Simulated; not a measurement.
## Geometry relaxation of CBrClSi

The run: geometry relaxation of CBrClSi. Method and program: RKS PBE-D4/def2-SVP.

Figures and captions count atoms from 1; the log counts them from 0 in places.

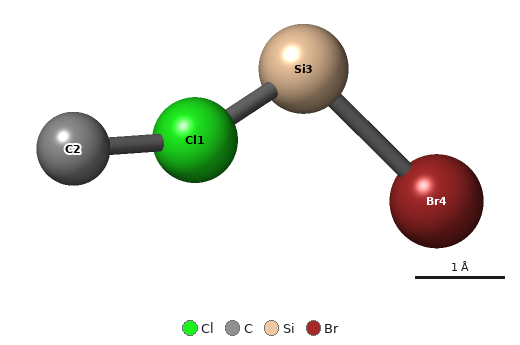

Fig. 1: The structure as given in the input (ball-and-stick view, seen at a tilt; atoms are numbered from 1 in the order of the input). Bond lengths as drawn: Br–Si 2.23 Å, Cl–Si 1.70 Å and C–Cl 1.62 Å.

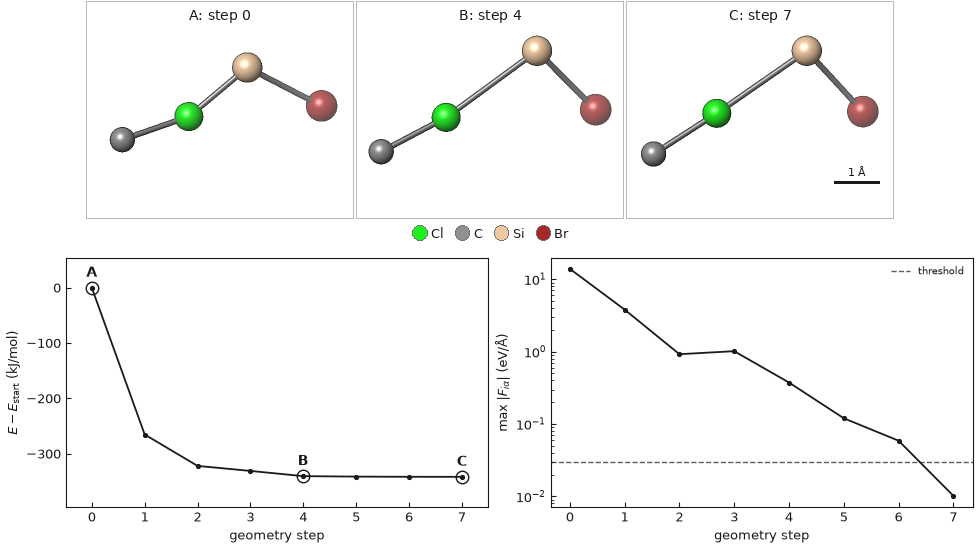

Fig. 2: Frames of the relaxation (ball-and-stick view, seen at a tilt) above the curves, on which the letters mark them (the first geometry is step 0 here and step 1 in the log).

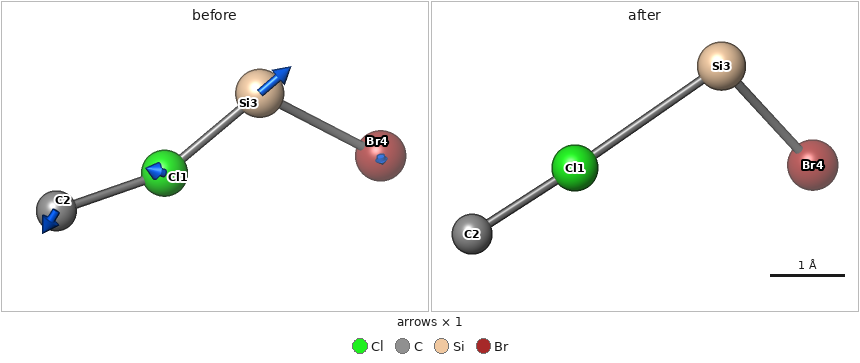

Fig. 3: Before (left) and after (right) the relaxation, at one scale (ball-and-stick view, seen at a tilt). The blue arrows give the displacements, at true length. After 7 geometry steps the energy has fallen by 341.6 kJ/mol. Largest force component: 14 eV/Å at the start, 0.01 eV/Å at the end. Si3 moves most after the best rigid fit: 0.57 Å. By element the largest moves are Si 0.57 Å, C 0.38 Å, Cl 0.32 Å, Br 0.15 Å. Among the contacts that change: Cl1–Si3 1.700 → 2.448 Å, Cl1–C2 1.619 → 1.681 Å, Si3–Br4 2.234 → 2.262 Å. Among the angles that change: C2–Cl1–Si3 155.0° → 177.6°, Cl1–Si3–Br4 109.0° → 98.9°. (Atoms are counted from 1 in the order of the input.)

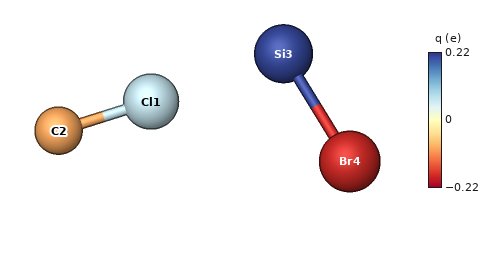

Fig. 4: Mulliken charges, as the colour of each atom (ball-and-stick view, seen at an oblique angle; atoms are numbered from 1 in the order of the input). By element: Cl +0.06, C −0.09, Si +0.21 and Br −0.18 e.

These pictures come from the run below.

Input:
```yaml
crystal:
  periodic: [false, false, false]
  atoms:
    - {symbol: Cl, position_ang: [0.523471, -0.301034, 0.453025]}
    - {symbol: C, position_ang: [1.616507, -1.028450, 1.400479]}
    - {symbol: Si, position_ang: [-0.253411, 1.033121, -0.259620]}
    - {symbol: Br, position_ang: [-1.886568, 0.296364, -1.593884]}
basis:
  gaussian: {orbitals: def2-SVP}
hamiltonian: {xc: pbe, dispersion: d4}
relax: {f_tol: 0.03, max_steps: 250}
```

Run as:
```bash
dft run in.yaml --threads 2 --pin off --events-out ev --progress --plain --max-ram 4352MiB
```

What the program printed:
```
Functional definition: PBE
  name "PBE"
  cite "Perdew, Burke & Ernzerhof, Phys. Rev. Lett. 77, 3865 (1996) doi:10.1103/PhysRevLett.77.3865"
  parent pbe
  parameter kappa = 0.804
  parameter beta = 0.06672455060314922
  exchange = pbe_x(kappa = kappa, mu = beta*pi^2/3)
  correlation = pbe_c(beta = beta)
894 factors; their error is unknown
mean field evaluation 1: about -91428.1074 eV, gradient 5.8e1 eV
mean field evaluation 2: about -91315.4199 eV, gradient 1.4e2 eV
mean field evaluation 4: about -91435.0650 eV, gradient 2.7e1 eV
mean field evaluation 8: about -91437.4906 eV, gradient 6.5e-1 eV
mean field evaluation 16: about -91437.3907 eV, gradient 5.1e-4 eV
mean field -91437.39074997 eV, -3360.2621315719 hartree, gradient 7.2e-5 eV, S^2 0.000000; 0 other end points of the search recorded, 0 dependent functions left out
the calculation of the forces begins
reference -91437.39077668 eV, -3360.2621325533 hartree; 36, 36 occupied and 46, 46 virtual orbitals, 894 factors
relax step   1: F+E_penalty+E_count = -91437.54690989 eV  Δ(F+E_penalty+E_count) = +0.000e0 eV  max|allowed force component| = 1.393e1 eV/Å  Δτ_max = 0.0000 Å  (32 SCF iters, accepted)
these checks for a lower state are left out or cut short: starts, cluster_reference, orbital_swaps, neighbouring_geometries, increment
894 factors; their error is unknown
mean field -91440.14460079 eV, -3360.3633337228 hartree, gradient 1.5e-5 eV, S^2 0.000000; 0 other end points of the search recorded, 0 dependent functions left out
the calculation of the forces begins
reference -91440.14462772 eV, -3360.3633347126 hartree; 36, 36 occupied and 46, 46 virtual orbitals, 894 factors
relax step   2: F+E_penalty+E_count = -91440.29490700 eV  Δ(F+E_penalty+E_count) = -2.748e0 eV  max|allowed force component| = 3.808e0 eV/Å  Δτ_max = 0.1968 Å  (37 SCF iters, accepted)
these checks for a lower state are left out or cut short: starts, cluster_reference, orbital_swaps, neighbouring_geometries, increment
894 factors; their error is unknown
mean field evaluation 32: about -91440.8293 eV, gradient 4.5e-1 eV
mean field -91440.73407997 eV, -3360.3849966831 hartree, gradient 2.4e-5 eV, S^2 0.000000; 0 other end points of the search recorded, 0 dependent functions left out
the calculation of the forces begins
reference -91440.73410706 eV, -3360.3849976786 hartree; 36, 36 occupied and 46, 46 virtual orbitals, 894 factors
relax step   3: F+E_penalty+E_count = -91440.88240283 eV  Δ(F+E_penalty+E_count) = -5.875e-1 eV  max|allowed force component| = 9.225e-1 eV/Å  Δτ_max = 0.1958 Å  (39 SCF iters, accepted)
these checks for a lower state are left out or cut short: starts, cluster_reference, orbital_swaps, neighbouring_geometries, increment
894 factors; their error is unknown
mean field -91440.83432948 eV, -3360.3886807846 hartree, gradient 5.8e-6 eV, S^2 0.000000; 0 other end points of the search recorded, 0 dependent functions left out
the calculation of the forces begins
reference -91440.83435736 eV, -3360.3886818095 hartree; 36, 36 occupied and 46, 46 virtual orbitals, 894 factors
relax step   4: F+E_penalty+E_count = -91440.97658642 eV  Δ(F+E_penalty+E_count) = -9.418e-2 eV  max|allowed force component| = 1.015e0 eV/Å  Δτ_max = 0.1654 Å  (46 SCF iters, accepted)
these checks for a lower state are left out or cut short: starts, cluster_reference, orbital_swaps, neighbouring_geometries, increment
894 factors; their error is unknown
mean field -91440.93629061 eV, -3360.3924277870 hartree, gradient 2.6e-5 eV, S^2 0.000000; 0 other end points of the search recorded, 0 dependent functions left out
the calculation of the forces begins
reference -91440.93631918 eV, -3360.3924288370 hartree; 36, 36 occupied and 46, 46 virtual orbitals, 894 factors
relax step   5: F+E_penalty+E_count = -91441.07422634 eV  Δ(F+E_penalty+E_count) = -9.764e-2 eV  max|allowed force component| = 3.749e-1 eV/Å  Δτ_max = 0.1996 Å  (39 SCF iters, accepted)
these checks for a lower state are left out or cut short: starts, cluster_reference, orbital_swaps, neighbouring_geometries, increment
894 factors; their error is unknown
mean field evaluation 64: about -91440.9446 eV, gradient 7.3e-4 eV
mean field -91440.94460826 eV, -3360.3927334552 hartree, gradient 1.6e-5 eV, S^2 0.000000; 0 other end points of the search recorded, 0 dependent functions left out
the calculation of the forces begins
reference -91440.94463698 eV, -3360.3927345105 hartree; 36, 36 occupied and 46, 46 virtual orbitals, 894 factors
relax step   6: F+E_penalty+E_count = -91441.08315104 eV  Δ(F+E_penalty+E_count) = -8.925e-3 eV  max|allowed force component| = 1.203e-1 eV/Å  Δτ_max = 0.0862 Å  (32 SCF iters, accepted)
these checks for a lower state are left out or cut short: starts, cluster_reference, orbital_swaps, neighbouring_geometries, increment
894 factors; their error is unknown
mean field -91440.94739798 eV, -3360.3928359754 hartree, gradient 2.5e-5 eV, S^2 0.000000; 0 other end points of the search recorded, 0 dependent functions left out
the calculation of the forces begins
reference -91440.94742672 eV, -3360.3928370315 hartree; 36, 36 occupied and 46, 46 virtual orbitals, 894 factors
relax step   7: F+E_penalty+E_count = -91441.08639110 eV  Δ(F+E_penalty+E_count) = -3.240e-3 eV  max|allowed force component| = 5.894e-2 eV/Å  Δτ_max = 0.0317 Å  (34 SCF iters, accepted)
these checks for a lower state are left out or cut short: starts, cluster_reference, orbital_swaps, neighbouring_geometries, increment
894 factors; their error is unknown
mean field -91440.94794230 eV, -3360.3928559788 hartree, gradient 2.4e-5 eV, S^2 0.000000; 0 other end points of the search recorded, 0 dependent functions left out
the calculation of the forces begins
reference -91440.94797091 eV, -3360.3928570302 hartree; 36, 36 occupied and 46, 46 virtual orbitals, 894 factors
relax step   8: F+E_penalty+E_count = -91441.08719801 eV  Δ(F+E_penalty+E_count) = -8.069e-4 eV  max|allowed force component| = 1.023e-2 eV/Å  Δτ_max = 0.0268 Å  (33 SCF iters, accepted)
894 factors; their error is unknown
mean field evaluation 96: about -91437.8966 eV, gradient 1.6e1 eV
mean field -91440.94794230 eV, -3360.3928559788 hartree, gradient 2.4e-5 eV, S^2 0.000000; 6 other end points of the search recorded, 0 dependent functions left out
the calculation of the forces begins
reference -91440.94797091 eV, -3360.3928570302 hartree; 36, 36 occupied and 46, 46 virtual orbitals, 894 factors
Total energy: -91441.08722662 eV, -3360.3979745832 hartree
Atom 0 at     0.768239    -0.259366     0.655177 Å, force    -0.002908     0.010231    -0.002870 eV/Å
Atom 1 at     1.681239    -1.410050     1.472529 Å, force     0.001758    -0.009794     0.001900 eV/Å
Atom 2 at    -0.503782     1.490670    -0.489911 Å, force    -0.001960     0.002542    -0.001771 eV/Å
Atom 3 at    -1.945697     0.178746    -1.637796 Å, force     0.003110    -0.002979     0.002741 eV/Å
Dipole moment:    -0.113522     0.298023    -0.108681 e Å
```

Trajectory as extended XYZ (Å, eV, eV/Å), 8 frames, from step=1 to step=8:
```
4
Properties=species:S:1:pos:R:3:forces:R:3 step=1 energy=-91437.54691
Cl    0.5235   -0.3010    0.4530    6.5756 -12.4105   6.0825
C     1.6165   -1.0285    1.4005    1.2058  -1.0724   1.0595
Si   -0.2534    1.0331   -0.2596   -7.3243  13.9267  -6.7799
Br   -1.8866    0.2964   -1.5939   -0.4571  -0.4438  -0.3621
4
Properties=species:S:1:pos:R:3:forces:R:3 step=2 energy=-91440.29491
Cl    0.5778   -0.3494    0.4983    1.2118  -2.9727   1.1481
C     1.6700   -1.1221    1.4510    0.8274  -0.7136   0.7253
Si   -0.3158    1.2099   -0.3194   -2.1002   3.8079  -1.9294
Br   -1.9320    0.2616   -1.6299    0.0610  -0.1216   0.0559
4
Properties=species:S:1:pos:R:3:forces:R:3 step=3 energy=-91440.88240
Cl    0.5850   -0.3532    0.5026    0.5539  -0.8606   0.5044
C     1.6639   -1.2152    1.4512    0.2340  -0.2771   0.2068
Si   -0.3593    1.3955   -0.3639   -0.9225   0.8953  -0.8124
Br   -1.8896    0.1729   -1.5900    0.1345   0.2423   0.1012
4
Properties=species:S:1:pos:R:3:forces:R:3 step=4 energy=-91440.97659
Cl    0.6049   -0.4181    0.5256    1.0153  -0.5939   0.8777
C     1.7765   -1.2896    1.5469   -0.8667   0.5988  -0.7535
Si   -0.4637    1.4771   -0.4556    0.1615   0.1007   0.1307
Br   -1.9178    0.2306   -1.6169   -0.3101  -0.1056  -0.2549
4
Properties=species:S:1:pos:R:3:forces:R:3 step=5 energy=-91441.07423
Cl    0.7525   -0.3592    0.6465   -0.3005   0.3749  -0.2688
C     1.7413   -1.3629    1.5206    0.2369  -0.2705   0.2108
Si   -0.5076    1.4892   -0.4930   -0.0299  -0.1732  -0.0172
Br   -1.9861    0.2329   -1.6742    0.0935   0.0688   0.0752
4
Properties=species:S:1:pos:R:3:forces:R:3 step=6 energy=-91441.08315
Cl    0.7651   -0.2741    0.6532    0.0325  -0.0905   0.0314
C     1.7064   -1.3902    1.4927   -0.0137   0.0038  -0.0117
Si   -0.4963    1.4520   -0.4819   -0.0504   0.1203  -0.0477
Br   -1.9752    0.2124   -1.6640    0.0316  -0.0335   0.0280
4
Properties=species:S:1:pos:R:3:forces:R:3 step=7 energy=-91441.08639
Cl    0.7584   -0.2791    0.6478    0.0559  -0.0561   0.0495
C     1.6998   -1.3981    1.4876   -0.0589   0.0563  -0.0520
Si   -0.5027    1.4823   -0.4886    0.0104   0.0187   0.0078
Br   -1.9555    0.1949   -1.6468   -0.0073  -0.0189  -0.0053
4
Properties=species:S:1:pos:R:3:forces:R:3 step=8 energy=-91441.08720
Cl    0.7682   -0.2594    0.6552   -0.0029   0.0102  -0.0029
C     1.6812   -1.4101    1.4725    0.0018  -0.0098   0.0019
Si   -0.5038    1.4907   -0.4899   -0.0020   0.0025  -0.0018
Br   -1.9457    0.1787   -1.6378    0.0031  -0.0030   0.0027
```

Key numbers:

```json
{"quantity": "outcome", "value": "converged"}
{"quantity": "total energy", "value": "−91441.0872 eV"}
{"quantity": "mean-field energy", "value": "−91440.9480 eV"}
{"quantity": "dispersion energy", "value": "−0.1393 eV"}
{"quantity": "SCF solution under orbital rotations", "value": "stable"}
{"quantity": "largest force (length of the vector) at the end", "value": "0.011 eV/Å"}
{"quantity": "dipole moment", "value": "1.62 D"}
{"quantity": "hardware", "value": "2 threads of Arm Neoverse V2, 23 GiB of memory available, shared host"}
{"quantity": "wall time", "value": "14 s (CPU time 25 s)"}
{"quantity": "peak memory", "value": "0.12 GiB"}
```
